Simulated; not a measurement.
**AlFH3NSSi: a spread of methods and bases**

Aim: run AlFH3NSSi under a spread of inputs, and see what each costs and gives.

Computed with an electronic-structure code, Gaussian basis. Level: the settings change from run to run.

1 further run of the same task is left out (for a known fault of the program).

### 1 The relaxed structure

The geometry comes from an earlier relaxation with PBE0-D4 in a triple-zeta def2 set; it is a stationary point, not always the lowest conformer.

SMILES `N[Si]1(F)[AlH][S]1`, 8 atoms, charge 0, spin multiplicity 1.

Atoms are counted from 1 here; the program's logs count them from 0.

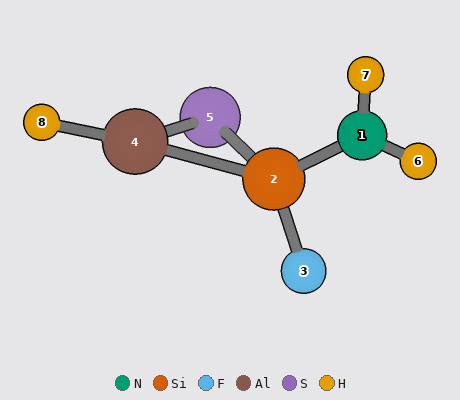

The structure; nitrogen teal, silicon orange, fluorine blue, aluminium brown, sulfur purple, hydrogen amber; atoms are numbered from 1 in the order of the file.

### 2 r2SCAN0/def2-SVPD

Options: a point charge of -1.00 e beside it, D3(BJ) dispersion.

Contents of in.yaml:

```yaml
crystal:
  periodic: [false, false, false]
  atoms:
    - {symbol: N, position_ang: [0.443620, 1.538971, 0.505316]}
    - {symbol: Si, position_ang: [0.497811, -0.082589, 0.016575]}
    - {symbol: F, position_ang: [2.069862, -0.371698, -0.085349]}
    - {symbol: Al, position_ang: [-1.090722, -1.760995, 0.009401]}
    - {symbol: S, position_ang: [-0.542029, -0.653296, -1.805390]}
    - {symbol: H, position_ang: [1.256419, 2.128369, 0.427313]}
    - {symbol: H, position_ang: [-0.416000, 2.056051, 0.567505]}
    - {symbol: H, position_ang: [-2.126762, -2.911914, 0.308727]}
basis:
  gaussian: {orbitals: def2-SVPD, point_charges: [{charge: -1.00, position_ang: [4.821, -0.966, 0.943]}]}
hamiltonian: {xc: {name: r2SCAN0}, dispersion: d3bj}
output: {forces: true}
```

The run is started by

```
dft run in.yaml --threads 2 --pin off --events-out ev --progress --plain --max-ram 4352MiB
```

Output, shortened:

```text
Warning: the engine holds no damping parameters fitted to this dispersion correction and functional, so the run takes those fitted to r2scan0 beside the three-body term, which d3bj leaves out (hamiltonian.dispersion, under Limitations)
Functional definition: r2SCAN0
  name "r2SCAN0"
  cite "Bursch, Neugebauer, Ehlert & Grimme, J. Chem. Phys. 156, 134105 (2022) doi:10.1063/5.0086040"
  cite "Furness, Kaplan, Ning, Perdew & Sun, J. Phys. Chem. Lett. 11, 8208 (2020) doi:10.1021/acs.jpclett.0c02405"
  cite "Furness, Kaplan, Ning, Perdew & Sun, J. Phys. Chem. Lett. 11, 9248 (2020) doi:10.1021/acs.jpclett.0c03077"
  parent r2scan
[...]
1339 factors; integrals over basis functions are off by at most 1.0e-3 eV
[...]
mean field -29553.28878103 eV, -1086.0633307644 hartree, gradient 6.9e-5 eV, S^2 0.000000; 0 other end points of the search recorded, 0 dependent functions left out
[...]
reference -29553.28879554 eV, -1086.0633312974 hartree; 31, 31 occupied and 111, 111 virtual orbitals, 1339 factors
Total energy: -29553.35966869 eV, -1086.0659358375 hartree
Atom 0 at     0.443620     1.538971     0.505316 Å, force    -0.364536     0.401805    -0.001942 eV/Å
Atom 1 at     0.497811    -0.082589     0.016575 Å, force     0.510599    -0.164296     0.374019 eV/Å
Atom 2 at     2.069862    -0.371698    -0.085349 Å, force    -0.087463    -0.094100    -0.139844 eV/Å
Atom 3 at    -1.090722    -1.760995     0.009401 Å, force     0.068694    -0.000405     0.146652 eV/Å
Atom 4 at    -0.542029    -0.653296    -1.805390 Å, force    -0.279531    -0.070726    -0.463623 eV/Å
Atom 5 at     1.256419     2.128369     0.427313 Å, force     0.127809    -0.088760     0.049816 eV/Å
Atom 6 at    -0.416000     2.056051     0.567505 Å, force     0.017834     0.025028     0.026180 eV/Å
Atom 7 at    -2.126762    -2.911914     0.308727 Å, force    -0.035911    -0.012356    -0.050332 eV/Å
Dipole moment:     0.074814     0.164800     0.478588 e Å
```

Run time: 2.5 s. Hardware: 2 threads of AMD EPYC 9R45, shared host; peak memory 0.41 GiB.

Largest force 0.654 eV/Å, dipole 2.46 D.

### 3 revPBE0/def2-mTZVPP

Set apart from the defaults: unrestricted orbitals, a point charge of 1.00 e beside it.

Edit in.yaml of step 2 so:

```diff
@@ -12,4 +12,5 @@
 basis:
-  gaussian: {orbitals: def2-SVPD, point_charges: [{charge: -1.00, position_ang: [4.821, -0.966, 0.943]}]}
-hamiltonian: {xc: {name: r2SCAN0}, dispersion: d3bj}
+  gaussian: {orbitals: def2-mTZVPP, point_charges: [{charge: 1.00, position_ang: [6.736, -0.597, -0.219]}]}
+magnetization: {spin_polarized: true, initial_magnetization: 0}
+hamiltonian: {xc: {name: revPBE0}}
 output: {forces: true}
```

Same command.

Output, shortened:

```text
Functional definition: revPBE0
  name "revPBE0"
  cite "Zhang & Yang, Phys. Rev. Lett. 80, 890 (1998) doi:10.1103/PhysRevLett.80.890"
  cite "Adamo & Barone, J. Chem. Phys. 110, 6158 (1999) doi:10.1063/1.478522"
  cite "Perdew, Burke & Ernzerhof, Phys. Rev. Lett. 77, 3865 (1996) doi:10.1103/PhysRevLett.77.3865"
[...]
1251 factors; integrals over basis functions are off by at most 1.2e-3 eV
[...]
mean field -29564.87019067 eV, -1086.4889397185 hartree, gradient 3.3e-5 eV, S^2 0.000000; 0 other end points of the search recorded, 0 dependent functions left out
[...]
reference -29564.87022915 eV, -1086.4889411323 hartree; 31, 31 occupied and 108, 108 virtual orbitals, 1251 factors
Total energy: -29564.87022915 eV, -1086.4889411323 hartree
Atom 0 at     0.443620     1.538971     0.505316 Å, force     0.191993     0.161708     0.126010 eV/Å
Atom 1 at     0.497811    -0.082589     0.016575 Å, force    -0.891732    -0.070541     0.047936 eV/Å
Atom 2 at     2.069862    -0.371698    -0.085349 Å, force     1.026891    -0.094730    -0.042800 eV/Å
Atom 3 at    -1.090722    -1.760995     0.009401 Å, force    -0.219171    -0.244232     0.170377 eV/Å
Atom 4 at    -0.542029    -0.653296    -1.805390 Å, force     0.052335     0.075202    -0.297146 eV/Å
Atom 5 at     1.256419     2.128369     0.427313 Å, force    -0.052690     0.104577    -0.004995 eV/Å
Atom 6 at    -0.416000     2.056051     0.567505 Å, force    -0.048707     0.064811    -0.006371 eV/Å
Atom 7 at    -2.126762    -2.911914     0.308727 Å, force     0.030394     0.011336     0.015010 eV/Å
Dipole moment:    -0.520292     0.152114     0.350506 e Å
```

Run time: 2.3 s. Hardware: 2 threads of AMD EPYC 9R45, shared host; peak memory 0.44 GiB.

Largest force 1.032 eV/Å, dipole 3.10 D, ⟨S²⟩ 0.000.

### 4 rPW86-PBE/def2-mTZVPP

Edit in.yaml of step 3 so:

```diff
@@ -12,5 +12,3 @@
 basis:
-  gaussian: {orbitals: def2-mTZVPP, point_charges: [{charge: 1.00, position_ang: [6.736, -0.597, -0.219]}]}
-magnetization: {spin_polarized: true, initial_magnetization: 0}
-hamiltonian: {xc: {name: revPBE0}}
-output: {forces: true}
+  gaussian: {orbitals: def2-mTZVPP}
+hamiltonian: {xc: {name: rPW86-PBE}}
```

Launched as before.

Output:

```text
Functional definition: rPW86-PBE
  name "rPW86-PBE"
  cite "Murray, Lee & Langreth, J. Chem. Theory Comput. 5, 2754 (2009) doi:10.1021/ct900365q"
  cite "Perdew, Burke & Ernzerhof, Phys. Rev. Lett. 77, 3865 (1996) doi:10.1103/PhysRevLett.77.3865"
  parent pbe
  exchange = rpw86_x
  correlation = pbe_c
1203 factors; their error is unknown
mean field evaluation 1: about -29591.5957 eV, gradient 8.1e1 eV
mean field evaluation 2: about -29510.3698 eV, gradient 1.6e2 eV
mean field evaluation 4: about -29602.8677 eV, gradient 1.8e1 eV
mean field evaluation 8: about -29603.8107 eV, gradient 4.3e-1 eV
mean field evaluation 16: about -29603.7758 eV, gradient 7.1e-4 eV
mean field -29603.77576487 eV, -1087.9186931991 hartree, gradient 5.7e-5 eV, S^2 0.000000; 0 other end points of the search recorded, 0 dependent functions left out
reference -29603.77587593 eV, -1087.9186972803 hartree; 31, 31 occupied and 108, 108 virtual orbitals, 1203 factors
Total energy: -29603.77587593 eV, -1087.9186972803 hartree
```

Run time: 1.9 s. Hardware: 2 threads of AMD EPYC 9R45, shared host.

### 5 BHLYP/cc-pVTZ-DK

This run has multiplicity 3, restricted open-shell orbitals, finite nuclei.

Edit in.yaml of step 4 so:

```diff
@@ -12,3 +12,5 @@
 basis:
-  gaussian: {orbitals: def2-mTZVPP}
-hamiltonian: {xc: {name: rPW86-PBE}}
+  gaussian: {orbitals: cc-pVTZ-DK, nuclear_model: gaussian}
+magnetization: {spin_polarized: false, initial_magnetization: 2}
+hamiltonian: {xc: {name: BHLYP}}
+output: {forces: true}
```

Launched as before.

Output, shortened:

```text
Functional definition: BHLYP
  name "BHLYP"
  cite "Becke, J. Chem. Phys. 98, 1372 (1993) doi:10.1063/1.464304"
  cite "Becke, Phys. Rev. A 38, 3098 (1988) doi:10.1103/PhysRevA.38.3098"
  cite "Lee, Yang & Parr, Phys. Rev. B 37, 785 (1988) doi:10.1103/PhysRevB.37.785"
[...]
1516 factors; their error is unknown
[...]
mean field -29628.38202116 eV, -1088.8229564388 hartree, gradient 3.4e-5 eV, S^2 2.000000; 4 other end points of the search recorded, 0 dependent functions left out
[...]
reference -29628.38220533 eV, -1088.8229632070 hartree; 32, 30 occupied and 172, 174 virtual orbitals, 1516 factors
Total energy: -29628.38220533 eV, -1088.8229632070 hartree
Relativity: scalar
Atom 0 at     0.443620     1.538971     0.505316 Å, force    -0.009648    -0.178017    -0.086516 eV/Å
Atom 1 at     0.497811    -0.082589     0.016575 Å, force     0.929771     1.296055    -1.009453 eV/Å
Atom 2 at     2.069862    -0.371698    -0.085349 Å, force    -0.427130     0.121161     0.259235 eV/Å
Atom 3 at    -1.090722    -1.760995     0.009401 Å, force    -1.358855    -1.440514     0.290940 eV/Å
Atom 4 at    -0.542029    -0.653296    -1.805390 Å, force     0.470278     0.402613     0.121741 eV/Å
Atom 5 at     1.256419     2.128369     0.427313 Å, force    -0.220350    -0.243572     0.183852 eV/Å
Atom 6 at    -0.416000     2.056051     0.567505 Å, force     0.288491    -0.263349     0.013634 eV/Å
Atom 7 at    -2.126762    -2.911914     0.308727 Å, force     0.327443     0.305623     0.226566 eV/Å
Dipole moment:    -0.040949     0.525514     0.277193 e Å
```

Run time: 5.5 s. Hardware: 2 threads of AMD EPYC 9R45, shared host; peak memory 0.88 GiB.

Largest force 2.002 eV/Å, dipole 2.86 D.

### 6 r2SCAN50/cc-pVTZ-DK

Set apart from the defaults: D3(BJ) with three-body dispersion.

Edit in.yaml of step 5 so:

```diff
@@ -12,5 +12,4 @@
 basis:
-  gaussian: {orbitals: cc-pVTZ-DK, nuclear_model: gaussian}
-magnetization: {spin_polarized: false, initial_magnetization: 2}
-hamiltonian: {xc: {name: BHLYP}}
+  gaussian: {orbitals: cc-pVTZ-DK}
+hamiltonian: {xc: {name: r2SCAN50}, dispersion: d3bjatm}
 output: {forces: true}
```

Same command.

Output, shortened:

```text
Functional definition: r2SCAN50
  name "r2SCAN50"
  cite "Bursch, Neugebauer, Ehlert & Grimme, J. Chem. Phys. 156, 134105 (2022) doi:10.1063/5.0086040"
  cite "Furness, Kaplan, Ning, Perdew & Sun, J. Phys. Chem. Lett. 11, 8208 (2020) doi:10.1021/acs.jpclett.0c02405"
  cite "Furness, Kaplan, Ning, Perdew & Sun, J. Phys. Chem. Lett. 11, 9248 (2020) doi:10.1021/acs.jpclett.0c03077"
  parent r2scan
[...]
1516 factors; their error is unknown
[...]
mean field -29627.22951221 eV, -1088.7806025163 hartree, gradient 6.2e-5 eV, S^2 0.000000; 0 other end points of the search recorded, 0 dependent functions left out
[...]
reference -29627.22952010 eV, -1088.7806028062 hartree; 31, 31 occupied and 173, 173 virtual orbitals, 1516 factors
Total energy: -29627.31035709 eV, -1088.7835735109 hartree
Relativity: scalar
Atom 0 at     0.443620     1.538971     0.505316 Å, force     0.003581     0.188173    -0.077477 eV/Å
Atom 1 at     0.497811    -0.082589     0.016575 Å, force     0.264239     0.113452    -0.026774 eV/Å
Atom 2 at     2.069862    -0.371698    -0.085349 Å, force    -0.442844     0.107463     0.026257 eV/Å
Atom 3 at    -1.090722    -1.760995     0.009401 Å, force    -0.029145     0.002254    -0.104029 eV/Å
Atom 4 at    -0.542029    -0.653296    -1.805390 Å, force     0.041566    -0.031325     0.222402 eV/Å
Atom 5 at     1.256419     2.128369     0.427313 Å, force    -0.391475    -0.281188     0.018020 eV/Å
Atom 6 at    -0.416000     2.056051     0.567505 Å, force     0.423128    -0.237254    -0.037684 eV/Å
Atom 7 at    -2.126762    -2.911914     0.308727 Å, force     0.130949     0.138425    -0.020714 eV/Å
Dipole moment:    -0.319121     0.161378     0.384599 e Å
```

Wall time 3.6 s (2 threads of AMD EPYC 9R45, shared host); peak memory 0.64 GiB.

Largest force 0.487 eV/Å, dipole 2.52 D.

[end of part 1 of 2]
